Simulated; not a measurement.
# Charge state +2 of V_O in Na3BrO (Pm-3m), part 2 of 2

Aim: the structure, spin and electronic states of V_O in Na3BrO (Pm-3m) with charge +2. The model is a cell of 60 host atoms with 1 O taken out.

Plane-wave PAW DFT, PBEsol; relaxation and single points of a defect supercell at fixed charge in a uniform background.

So far: Set-up; Geometry, PBEsol.

### 3. Single point on the relaxed structure

Level of this step: plane-wave PAW DFT, PBEsol; single point of a charged defect supercell on the structure relaxed with PBEsol.

The relaxed structure is kept and the sampling changed to a 2×2×2 shifted mesh. This run also reports how far each state near the gap is spread.

The sampling is now a 2×2×2 shifted mesh.

qp2.point/input.yaml reads:

```yaml
crystal:
  checkpoint: "../qp2.relax.run"
  host: checkpoint
total_charge: 2
basis:
  ecutwfc: 420
  xc_grid: 2
hamiltonian:
  xc: pbesol
kpoints:
  mp_grid: { grid: [2, 2, 2], shift: [0.5, 0.5, 0.5] }
scf:
  occupations: { method: fermi_dirac, width: 0.01 }
  max_iter: 60
output:
  forces: true
  eigenvalues: true
  charged_corrections:
    epsilon: 3.26
    static_epsilon: 9.4
    defect_position: [0.666667, 0.416667, 0.75]
  eigenstates: { localisation: true }
  populations: true
  band_densities: [{ bands: [v1, v1] }, { bands: [c1, c1] }]
  write_density: true
  write_potential: true
  volumetric_format: npy
checkpoint:
  read: "../qp2.relax.run"
  write: "../qp2.point.run"
  compress: false
  write_wavefunctions: false
  write_every: 100000
```

Started as:

```
> dft run input.yaml --threads 4 --pin off --max-ram 14131MiB --backend cpu --events-out ev --progress --plain --runs-dir out
```

Numbers of over 12 decimals in the logs are rounded to 6 here.

What it wrote:

```text
[...]
crystal.checkpoint: the structure is that of <dir>, a `relax` run, at its step 6: its result, under pbesol at a charge of 2 e; 59 atoms read, 0 with a starting moment; crystal.structure_sha256 for this input is
[...]
Crystal: 59 atoms, lattice volume = 1124.429 Å³
Basis set: ecut = 420 eV, 22007 PW (Γ), exchange–correlation on 144×180×128 points (8 copies of the dense FFT grid, shifted against one another)
Bands: 295, of which v1, the nominal top of the filled ones, is band 236 counted from 1 (235 counted from 0)
Symmetry: 1 space group operations
[...]
k-points: 4 of 8 (time reversal used)
[...]
SCF iter   6: F=-92198.537564 eV  HF=-92198.537564 eV  |F-HF|=4.94e-8  |Δ(HF+E_count)|=   8.41e-9  Δρ=2.74e-6  dr2=7.59e-8  ethr=2.12e-11  ⟨swp⟩=13.8  Hψ=7885  notcnv=0
SCF 1 converged in 6 iterations: F = -92198.537564 eV  dr2 = 7.59e-8
[...]
SCF converged after 6 iterations
Free energy (F): -92198.537564 eV
[...]
Internal energy: -92198.537564 eV  (E = F + TS)
E sigma→0 (E₀):  -92198.537564 eV
Fermi energy:    4.334803 eV
[...]
--- Forces (eV/Å), atoms counted from 1 ---
  atom   1  Na    -0.00290939    -0.00324365     0.00072132
  atom   2  Na    -0.00109719    -0.00746221    -0.00147440
  [... 6 atoms left out ...]
  atom   9  Na    -0.00071081     0.00171214     0.00522146
  [... 1 atom left out ...]
  atom  11  Br     0.00503085    -0.00267018    -0.00073900
  [... 6 atoms left out ...]
  atom  18  Na     0.00170762    -0.00264048     0.00041936
  [... 1 atom left out ...]
  atom  20  Na    -0.00808455    -0.00982494    -0.00005702
  [... 3 atoms left out ...]
  atom  24  Na    -0.00017669     0.00528155    -0.00857899
  [... 1 atom left out ...]
  atom  26  Br     0.00177760    -0.00060003    -0.00117855
  [... 12 atoms left out ...]
  atom  39  Br    -0.00236237    -0.00068706    -0.00223922
  [... 6 atoms left out ...]
  atom  46  Na    -0.00711948     0.00492813    -0.00137755
  [... 3 atoms left out ...]
  atom  50  Na     0.00295458     0.00423017     0.00306912
  [... 3 atoms left out ...]
  atom  54  Br    -0.00537104     0.00087128     0.00268333
  [... 5 atoms left out ...]
  max |Σ_I F_I| component: 7.42e-5 eV/Å
--- Charged-cell corrections in eV (Makov–Payne, q = +2.000 e, ε = 3.260 of the electrons, 9.400 with the ions) ---
[...]
E_corr1          = +2.358782  (monopole, q²α_M/2εL)
  F Makov-Payne    = n/a  (the rows are of the electrons' constant alone; dft place-levels tells what screens the charge)
[...]
--- Band table (eV) ---
[...]
[... further k-points left out ...]
--- Löwdin populations: 59 sites ---
  site symbol       q [e]
     0     Na      8.3241
     1     Na      8.3240
  [... 6 atoms left out ...]
     8     Na      8.3465
  [... 1 atom left out ...]
    10     Br      7.5250
  [... 6 atoms left out ...]
    17     Na      8.3496
  [... 1 atom left out ...]
    19     Na      8.3477
  [... 3 atoms left out ...]
    23     Na      8.3465
  [... 1 atom left out ...]
    25     Br      7.5250
  [... 12 atoms left out ...]
    38     Br      7.5250
  [... 6 atoms left out ...]
    45     Na      8.3497
  [... 3 atoms left out ...]
    49     Na      8.3477
  [... 3 atoms left out ...]
    53     Br      7.5250
  [... 5 atoms left out ...]
  spilling = 0.004158 (of n_electrons = 472.000000)
--- Band densities, each state counted as filled ---
  window                                       electrons  max residual (eV)  cut levels
  bands: [v1, v1]                               2.000000             2.3e-9           0
  bands: [c1, c1]                               2.000000             2.4e-4           0
```

It took 96 s on 4 threads of Arm Neoverse V1, shared host; peak memory 5.5 GiB; 6.2 min of CPU time.

Reading the cycles: dr2 is the Hartree energy of the density residual (eV), the measure of convergence; HF is the Harris–Foulkes estimate of the energy, which meets the free energy F at convergence.

Under PBEsol at a 2×2×2 shifted mesh the largest force component on this structure is 0.01 eV/Å.

States next to the filling edge at the first k-point, on the run's own zero (eigenstates.tsv). The participation number counts the atoms that a state is spread over, of 59; bands count from 0.

```csv
spin,band,energy (eV),occupation,participation,largest share on,share
both,230,3.448,2.00,6.1,O59,0.36
both,231,3.463,2.00,9.8,O14,0.18
both,232,3.467,2.00,7.6,O57,0.21
both,233,3.468,2.00,9.0,O59,0.20
both,234,3.519,2.00,11.7,O57,0.15
both,235,3.533,2.00,8.5,O59,0.25
both,236,5.163,0.00,12.6,Na9,0.12
both,237,6.428,0.00,55.1,Na20,0.03
both,238,6.820,0.00,46.5,Na4,0.05
both,239,7.230,0.00,44.9,Na9,0.04
both,240,7.506,0.00,49.4,Na23,0.04
```

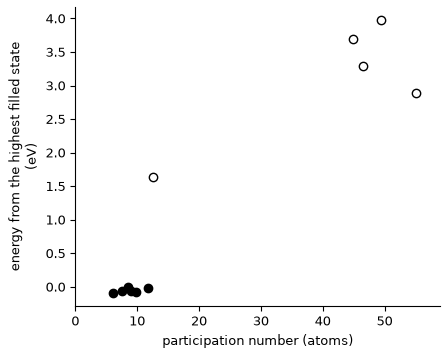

States next to the filling edge at the first k-point: energy against spread. Filled marks are occupied, open marks empty.

Under PBEsol at the first k-point of a 2×2×2 shifted mesh, the highest filled state is spread over 9 of 59 atoms, and the lowest empty one, 1.63 eV above it, is spread over 13 of 59 atoms.

Valence electrons by atom (Löwdin), nearest atoms first, with the excess over far atoms of the same element, which can also hold differences between inequivalent host sites (the log counts sites from 0):

```csv
atom,distance from the centre (Å),electrons,excess
Na9,2.44,8.346,0.021
Na24,2.45,8.346,0.021
Na50,2.52,8.348,0.022
Na20,2.52,8.348,0.022
Na46,2.56,8.350,0.025
Na18,2.57,8.350,0.024
Br11,3.60,7.525,0.003
Br26,3.60,7.525,0.003
```

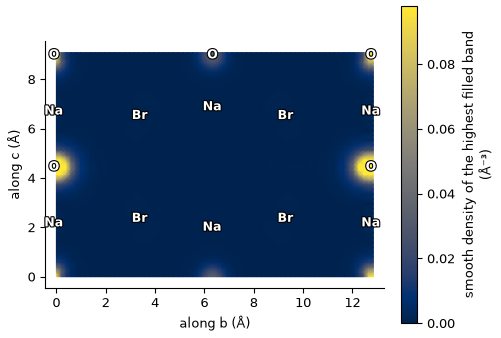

Smooth density of the highest filled band in the bc plane at fractional x = 0.667, through the centre, with atoms of Na and Br and O within 0.45 Å of it.

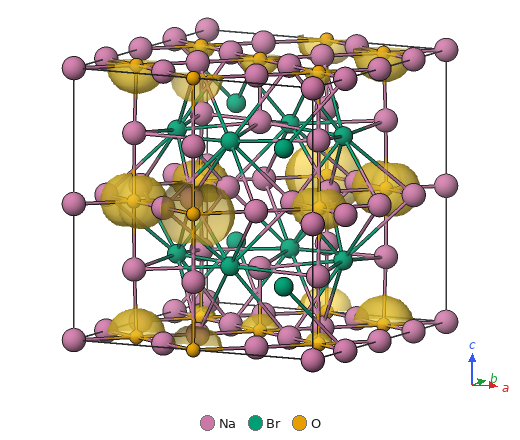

Surface of smooth density of the highest filled band = 0.011 Å⁻³, which holds about 70 % of the integral of its size. Bonds to atoms that aren't drawn are left out.

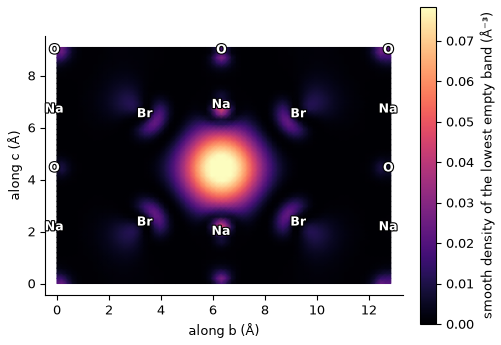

Smooth density of the lowest empty band in the bc plane at fractional x = 0.667, through the centre, with atoms of Na and Br and O within 0.45 Å of it.

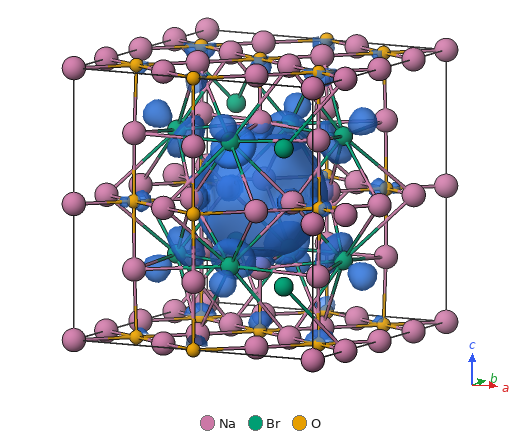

Surface of smooth density of the lowest empty band = 0.0067 Å⁻³, which holds about 70 % of the integral of its size. Bonds to atoms that aren't drawn are left out.

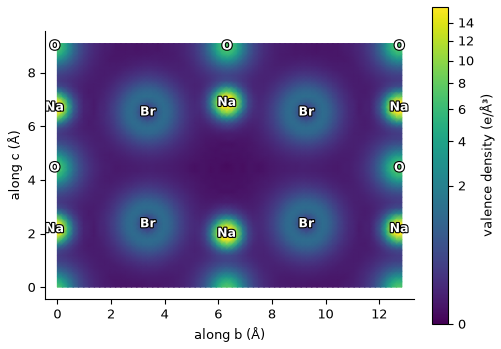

Valence density in the bc plane at fractional x = 0.667, through the centre, with atoms of Na and Br and O within 0.45 Å of it. It is the smooth field of the valence electrons, not physical close to the nuclei. The colour scale is stretched toward low values.

From the caveats of place-levels on the PBEsol run of this state at a 2×2×2 shifted mesh, each cut to its opening words:

- charge +2: it parts from the run at its places by a charge that spreads by about 2.2 Å along one vector (1.6 Å or more is wide), by its potential at epsilon 3.26, taken [...]
- charge +2: its alignment with the host at atomic sites is doubtful: the mean over the far sites moves by +0.1633 eV from their farther parts to their nearer, more than [...]
- charge +2: the far atoms show a dipole or second moment of the defect's charge, for which the correction takes or leaves out 0.053 eV: further moments aren't read, and [...]

### 4. Summary of results

```json
{
  "charge": "+2",
  "total moment": "none, the run has no spin polarisation",
  "energy gained in the first finished relaxation of this state as set up": "1.80 eV, from the randomly displaced start",
  "largest displacement from the ideal sites": "0.33 Å",
  "atoms nearest to the centre": "Na 2.44, Na 2.45, Na 2.52, Na 2.52, Na 2.56, Na 2.57 Å",
  "highest filled state at the first k-point": "spread over 9 of 59 atoms",
  "lowest empty state at the first k-point": "1.63 eV above it, spread over 13 of 59 atoms"
}
```

What this shows: At charge +2 the cell relaxes by 1.80 eV from its start (a figure that depends in part on that start) in its first finished relaxation; after the last one (PBEsol) atoms stand up to 0.33 Å from the ideal sites; at the first k-point the highest filled state is spread over 9 of 59 atoms and the lowest empty one lies 1.63 eV above it. place-levels (PBEsol) holds charge +2 at 0 μB, and puts (+2/+1) at 0.58 eV above the valence top, with a gap of 1.94 eV. The energy fell by 1.798 eV from the randomly displaced start; against the sites as typed, Br26 ends farthest off, by 0.33 Å, once the mean shift is taken out. Against a neutral run at the same places, place-levels reads the difference in charge as wide (2.24 Å where it is widest against the cell, wide from 1.57 Å); the carrier so read can be that of either run. Keep in mind: PBEsol makes the gap too small and tends to spread out bound carriers.

[Logs are printed without paths, hosts, clocks, repeated set-up lines and the standing remarks that a program may print on its own settings, such as how far it seeks lower states.]

[Hosts, paths, dates, database ids (printed as entryN), source tags and the programs' standing remarks are cut or masked in the printed files.]

[A defect's name tells the site on which it was built; relaxed atoms can leave that site.]

[For some hosts the program warned that the k-mesh of the response run may be too coarse for force constants and the static dielectric constant; such warnings are not shown here.]
